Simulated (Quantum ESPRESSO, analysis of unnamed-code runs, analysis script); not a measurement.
# Where V_F puts its levels in CdF2 (Fm-3m) (Quantum ESPRESSO)

Aim: transition levels and formation energies of V_F in CdF2 (Fm-3m), from a cell of 48 host atoms with 1 F taken out.

Program: Quantum ESPRESSO 7.5. Level of theory: Quantum ESPRESSO plane-wave DFT, PBEsol, GBRV 1.5 PBEsol potentials. Results are calculated unless marked as measured.

### Step 1. Starting point

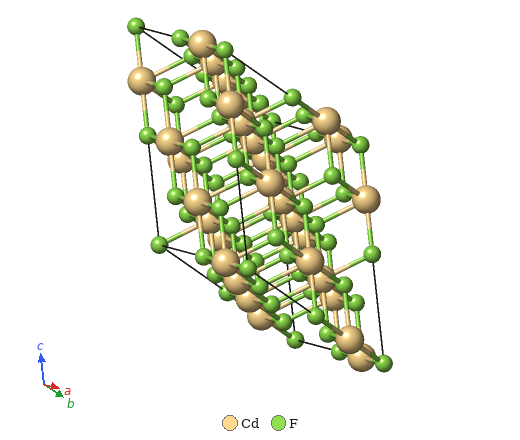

The cell as given, slightly off an axis (cadmium orange, fluorine green). Some periodic images of atoms are drawn too.

The cell holds 47 atoms: 16 Cd and 31 F. Cell: a = 9.326 Å, b = 9.326 Å, c = 9.326 Å, α = 109.5°, β = 109.5°, γ = 109.5°. It derives from CdF2 (space group Fm-3m). Nearest the centre at fractional (0.500, 0.750, 0.500): Cd7 at 2.33 Å, Cd12 at 2.33 Å, Cd16 at 2.33 Å, Cd9 at 2.33 Å, F40 at 2.69 Å, F39 at 2.69 Å, F47 at 2.69 Å, F38 at 2.69 Å.

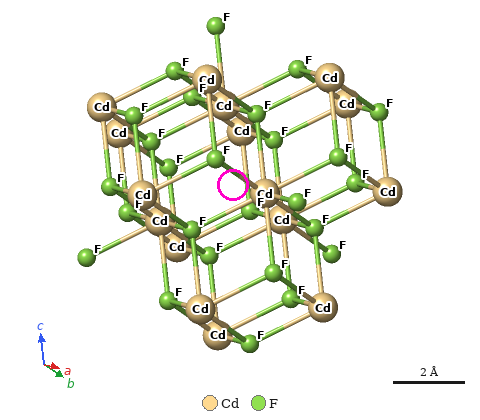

The atoms within 5 Å of the centre. A ring marks the centre wherever it is empty.

Coordinates:

```xyz
47
Lattice="-5.3846 5.3846 5.3846 5.3846 -5.3846 5.3846 5.3846 5.3846 -5.3846" Properties=species:S:1:pos:R:3 pbc="T T T"
Cd    0.0000    0.0000    0.0000
Cd    5.3846    2.6923   -2.6923
Cd    5.3846    0.0000    0.0000
Cd    5.3846   -2.6923    2.6923
Cd    2.6923    5.3846   -2.6923
Cd    2.6923    2.6923    0.0000
Cd    2.6923    0.0000    2.6923
Cd    2.6923   -2.6923    5.3846
Cd    0.0000    5.3846    0.0000
Cd    0.0000    2.6923    2.6923
Cd    0.0000    0.0000    5.3846
Cd    5.3846    2.6923    2.6923
Cd   -2.6923    5.3846    2.6923
Cd   -2.6923    2.6923    5.3846
Cd    2.6923    5.3846    2.6923
Cd    2.6923    2.6923    5.3846
F     4.0385    4.0385   -4.0385
F     4.0385    1.3462   -1.3462
F     4.0385   -1.3462    1.3462
F     4.0385   -4.0385    4.0385
F     1.3462    4.0385   -1.3462
F     1.3462    1.3462    1.3462
F     1.3462   -1.3462    4.0385
F     6.7308    1.3462    1.3462
F    -1.3462    4.0385    1.3462
F    -1.3462    1.3462    4.0385
F     4.0385    4.0385    1.3462
F    -4.0385    4.0385    4.0385
F     1.3462    6.7308    1.3462
F     1.3462    4.0385    4.0385
F     1.3462    1.3462    6.7308
F     1.3462    1.3462   -1.3462
F     1.3462   -1.3462    1.3462
F     6.7308    1.3462   -1.3462
F     6.7308   -1.3462    1.3462
F    -1.3462    1.3462    1.3462
F     4.0385    4.0385   -1.3462
F     4.0385    1.3462    1.3462
F     4.0385   -1.3462    4.0385
F     1.3462    6.7308   -1.3462
F     1.3462    4.0385    1.3462
F     1.3462    1.3462    4.0385
F     1.3462   -1.3462    6.7308
F    -1.3462    6.7308    1.3462
F    -1.3462    4.0385    4.0385
F    -1.3462    1.3462    6.7308
F     4.0385    4.0385    4.0385
```

The host's dielectric constants go in as inputs: 2.90 for the electrons alone, 8.38 with the ions, from a response run on this crystal (DFPT, PBEsol, ph.x of Quantum ESPRESSO) at that run's own cell.

The cell's shortest repeat is 9.3 Å.

### Step 2. Quantum ESPRESSO: the charge states

Each charge needs its own total energy at its own relaxed structure. These runs start from structures relaxed at a lower cutoff in the same cell. A uniform background keeps charged cells neutral.

Method: Quantum ESPRESSO plane-wave DFT, PBEsol, GBRV 1.5 PBEsol potentials. One state in full; the table below says how the others differ.

pw.in

```
&CONTROL
  calculation = 'relax'
  prefix = 'pwscf'
  outdir = './tmp'
  pseudo_dir = './pseudo'
  tprnfor = .true.
  disk_io = 'low'
  nstep = 70
  forc_conv_thr = 0.00097
  etot_conv_thr = 0.0001
/
&SYSTEM
  ibrav = 0
  nat = 47
  ntyp = 2
  ecutwfc = 40
  ecutrho = 324
  nbnd = 209
  occupations = 'fixed'
  tot_charge = -1
  nosym = .true.
/
&ELECTRONS
  conv_thr = 5d-08
  electron_maxstep = 100
  mixing_beta = 0.5
/
&IONS
  ion_dynamics = 'bfgs'
/
ATOMIC_SPECIES
Cd   112.4140 cd_pbesol_v1.uspp.F.UPF
F     18.9984 f_pbesol_v1.4.uspp.F.UPF
CELL_PARAMETERS angstrom
  -5.3846009744    5.3846009744    5.3846009744
   5.3846009744   -5.3846009744    5.3846009744
   5.3846009744    5.3846009744   -5.3846009744
ATOMIC_POSITIONS crystal
Cd     0.0058301375    0.0073232848    0.0066671532
Cd     0.0055982847    0.2564628336    0.7571934623
[... 4 atom lines left out ...]
Cd     0.2762263617    0.5270791193    0.2780722777
[... 1 atom line left out ...]
Cd     0.4997901188   -0.0264060979    0.5015768762
[... 2 atom lines left out ...]
Cd     0.4996111956    0.7507908080    0.7176311139
[... 3 atom lines left out ...]
Cd     0.7252861941    0.7503584473    0.5014303973
[... 10 atom lines left out ...]
F      0.5002391091    0.4911203906    0.7396516744
F      0.7596291738    0.0096928813   -0.0009056975
[... 9 atom lines left out ...]
F      0.2390381246    0.4892928998    0.4987546728
F      0.2431879426    0.7504812654    0.2433088603
F      0.5002100322    0.0118317813    0.7602076690
[... 1 atom line left out ...]
F      0.5006182997    0.4953258135    0.2448571864
[... 1 atom line left out ...]
F      0.7556077638    0.0057112152    0.4999526523
[... 2 atom lines left out ...]
F      0.7600743924    0.7503825339    0.7585634593
K_POINTS crystal
1
0.25 0.25 0.25 1.0
```

pp_potential.in

```
&INPUTPP
  prefix = 'pwscf'
  outdir = './tmp'
  filplot = 'potential.dat'
  plot_num = 11
/
&PLOT
  nfile = 1
  filepp(1) = 'potential.dat'
  iflag = 3
  output_format = 6
  fileout = 'potential.cube'
/
```

Started as:

```
$ OMP_NUM_THREADS=1 mpirun -n 4 pw.x -in pw.in > pw.out
$ OMP_NUM_THREADS=1 mpirun -n 4 pp.x -in pp_potential.in > pp_potential.out
```

Output:

```text
[shortened: banners, details of potentials and solvers, and blank lines are left out]
     one sub-group per band group will be used
     scalapack distributed-memory algorithm (size of sub-group:  2*  2 procs)
     bravais-lattice index     =            0
     lattice parameter (alat)  =      17.6243  a.u.
     unit-cell volume          =    4214.2197 (a.u.)^3
     number of atoms/cell      =           47
     number of atomic types    =            2
     number of electrons       =       410.00
     number of Kohn-Sham states=          209
     kinetic-energy cutoff     =      40.0000  Ry
     charge density cutoff     =     324.0000  Ry
     scf convergence threshold =      5.0E-08
     mixing beta               =       0.5000
     number of iterations used =            8  plain     mixing
     energy convergence thresh.=      1.0E-04
     force convergence thresh. =      9.7E-04
     Exchange-correlation= SLA  PW   PSX  PSC
                           (   1   4  10   8   0   0   0)
     nstep                     =           70
     crystal axes: (cart. coord. in units of alat)
               a(1) = (  -0.577350   0.577350   0.577350 )
               a(2) = (   0.577350  -0.577350   0.577350 )
               a(3) = (   0.577350   0.577350  -0.577350 )
     PseudoPot. # 1 for Cd read from file:
     cd_pbesol_v1.uspp.F.UPF
     Pseudo is Ultrasoft + core correction, Zval = 12.0
[...]
PseudoPot. # 2 for F  read from file:
     f_pbesol_v1.4.uspp.F.UPF
     Pseudo is Ultrasoft, Zval =  7.0
     atomic species   valence    mass     pseudopotential
     Cd               12.00   112.41400     Cd( 1.00)
     F                 7.00    18.99840     F ( 1.00)
[...]
k = 0.4330 0.4330 0.4330 ( 17940 PWs)   bands (ev):
   -16.0257 -16.0217 -16.0170 -15.8916 -15.8177 -15.8127 -15.8080 -15.7189
[...]
highest occupied, lowest unoccupied level (ev):     7.5080    9.2042
!    total energy              =   -3337.45780475 Ry
     estimated scf accuracy    <       0.00000003 Ry
[...]
convergence has been achieved in  10 iterations
     Forces acting on atoms (cartesian axes, Ry/au):
     atom    1 type  1   force =    -0.00047132   -0.00049096    0.00037256
[...]
Total force =     0.004869     Total SCF correction =     0.000604
[...]
number of scf cycles    =   1
     number of bfgs steps    =   0
     energy             new  =   -3337.4578047460 Ry
     new trust radius        =       0.0017031360 bohr
[...]
ATOMIC_POSITIONS (crystal)
Cd               0.0058243192        0.0073184318        0.0066198685
[...]
Self-consistent Calculation
[...]
k = 0.4330 0.4330 0.4330 ( 17940 PWs)   bands (ev):
   -16.0243 -16.0217 -16.0175 -15.8918 -15.8158 -15.8118 -15.8093 -15.7193
[...]
highest occupied, lowest unoccupied level (ev):     7.5058    9.2047
!    total energy              =   -3337.45784847 Ry
[...]
convergence has been achieved in   6 iterations
     Forces acting on atoms (cartesian axes, Ry/au):
     atom    1 type  1   force =    -0.00014392   -0.00037831    0.00021326
[...]
Total force =     0.003968     Total SCF correction =     0.000026
[...]
bfgs converged in   3 scf cycles and   2 bfgs steps
[...]
End of BFGS Geometry Optimization
     Final energy             =   -3337.4578484693 Ry
[...]
ATOMIC_POSITIONS (crystal)
Cd               0.0058173319        0.0073186386        0.0065779711
[...]
JOB DONE.
```

Elapsed: 2.7 min, on 4 MPI ranks of Arm Neoverse V1, shared host; peak memory 1.8 GiB.

The runs, on 4 MPI ranks of Arm Neoverse V1, shared host:

```
charge  moment held (μB)                k-points  occupations    outcome  force calls  largest force component (eV/Å)     time
    −1           no spin  one point at (¼, ¼, ¼)        fixed  converged            3                           0.024  2.7 min
    +1           no spin  one point at (¼, ¼, ¼)        fixed  converged            1                           0.024     88 s
     0                 1  one point at (¼, ¼, ¼)        fixed  converged            6                           0.021   10 min
```

### Step 3. Corrections and levels

A charged cell interacts with its periodic copies and the background. The energy of a point charge, screened by the host's static dielectric constant, removes the leading part. The potential at far atoms (Gaussian weight of 0.7 Å), less the host's and less the model's, gives a shift, which enters times the charge.

The host is the defect-free supercell at the same k-points; band edges come from the unit cell, dense mesh. Chemical potentials: Cd (hcp) and F (F2 molecule), in the same program.

Quantum ESPRESSO, by state, in eV:

```
charge  moment (μB)  energy over the host, electrons at the valence top  point-charge term  shift at far sites  its spread  correction
    −1            0                                             666.082              0.290              -0.044       0.248       0.335
    +1            0                                             658.380              0.290              -0.158       0.198       0.132
     0            1                                             662.542              0.000              -0.082       0.061       0.000
```

Potentials at atomic sites for charge −1, some of the atoms:

```
atom  distance from the model charge, at the starting site (Å)  potential less the host's (eV)  point-charge model (eV)
Cd12                                                     2.029                           0.033                    0.290
Cd16                                                     2.095                          -0.042                    0.266
 F39                                                     2.768                          -0.095                    0.082
 F40                                                     2.810                          -0.122                    0.074
 F24                                                     3.808                          -0.012                   -0.046
 F25                                                     3.813                          -0.051                   -0.047
 F21                                                     3.817                          -0.068                   -0.047
 F17                                                     3.826                          -0.084                   -0.048
 F41                                                     4.423                           0.300                   -0.062
Cd11                                                     4.505                          -0.156                   -0.085
Cd15                                                     4.511                          -0.158                   -0.086
 Cd4                                                     4.513                          -0.165                   -0.086
Cd14                                                     4.517                          -0.157                   -0.086
 F18                                                     5.364                           0.195                   -0.108
 F46                                                     6.013                          -0.337                   -0.113
 F34                                                     6.015                          -0.332                   -0.113
```

Levels between the charges obtained, the lowest state of each, in eV from the valence top:

```
 level  corrected  uncorrected
(+1/0)      4.029        4.162
(0/−1)      3.874        3.540
```

Limit set by the element alone; other compounds of these elements are not counted. Chemical potentials from the elements' reference states: Cd 0.00 eV, F -3.25 eV. Formation energy by charge state (Cd-rich; gap 2.90 eV):

```
charge  at valence top (eV)  at conduction bottom (eV)  correction included (eV)
    +1                -2.63                       0.27                      0.13
     0                 1.40                       1.40                      0.00
    −1                 5.28                       2.38                      0.33
```

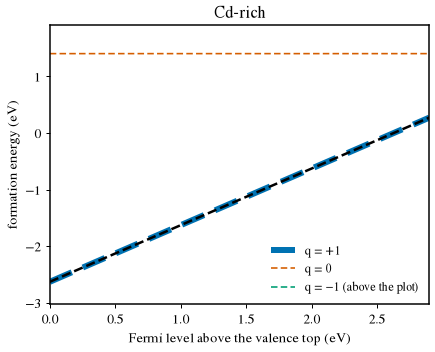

Formation energy against Fermi level; the thick line follows the lowest charge state.

Limit set by the element alone; other compounds of these elements are not counted. Chemical potentials from the elements' reference states: F 0.00 eV, Cd -6.51 eV. Formation energy by charge state (F-rich; gap 2.90 eV):

```
charge  at valence top (eV)  at conduction bottom (eV)  correction included (eV)
    +1                 0.62                       3.52                      0.13
     0                 4.65                       4.65                      0.00
    −1                 8.53                       5.63                      0.33
```

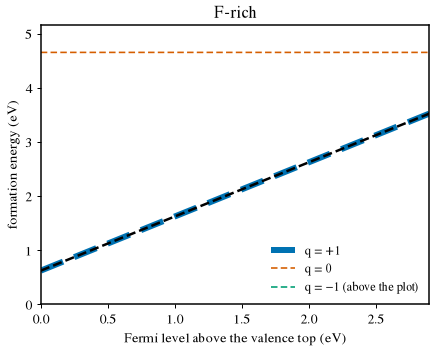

Formation energy against Fermi level; the thick line follows the lowest charge state.

### Step 4. What came out

| Quantity | Value |
| --- | --- |
| gap of the host | 2.90 eV |
| formation energy at charge plus 1, Fermi level at the valence top, the exchanged atoms from their elements | 0.62 eV |

With Quantum ESPRESSO, V_F has no stable level inside the gap between charges −1 and +1 (the lowest state changes at (+1/−1) 3.95 eV), in a gap of 2.90 eV. The largest correction, 0.335 eV at charge −1, is 0.290 eV from the point charge and 0.044 eV from the shift. Of the steps between neighbouring charges, (+1/0) (4.03 eV) and (0/−1) (3.87 eV) lie outside the gap. Where such a step puts a carrier into a host band, it costs more at these k-points than at the band edge (no band-filling term is applied), and its value means little; where the carrier stays bound, the too small gap or a large relaxation puts the step outside. At charge −1 and 0 the highest filled level, taken at these k-points, reaches the height of the host's conduction bottom or passes it, so a bound state there is at best a resonance with the band. The potential shift scatters over the far sites; times the charge that is up to 0.25 eV, a measure of how far the corrections hold. Under Cd-rich conditions the lowest formation energy of the charges run is negative for Fermi levels from 0.00 to 2.63 eV. The elemental reference is the F2 molecule, taken at 0 K, with no correction of the binding and no zero-point energy. Limits: one k-point off the zone centre stands for the whole zone; PBEsol makes the gap too small and tends to spread out bound carriers; spin–orbit coupling, which can matter with heavy atoms, is left out.

[Logs are printed without paths, hosts, clocks, repeated set-up lines and the standing remarks that a program may print on its own settings, such as how far it seeks lower states.]

[Hosts, paths, dates, database ids (printed as entryN), source tags and the programs' standing remarks are cut or masked in the printed files.]

[Where a table of states has a column of steps, it counts the stored structures, which are thinned; the runs took as many ionic steps or more.]

[For some hosts the program warned that the k-mesh of the response run may be too coarse for force constants and the static dielectric constant; such warnings are not shown here.]
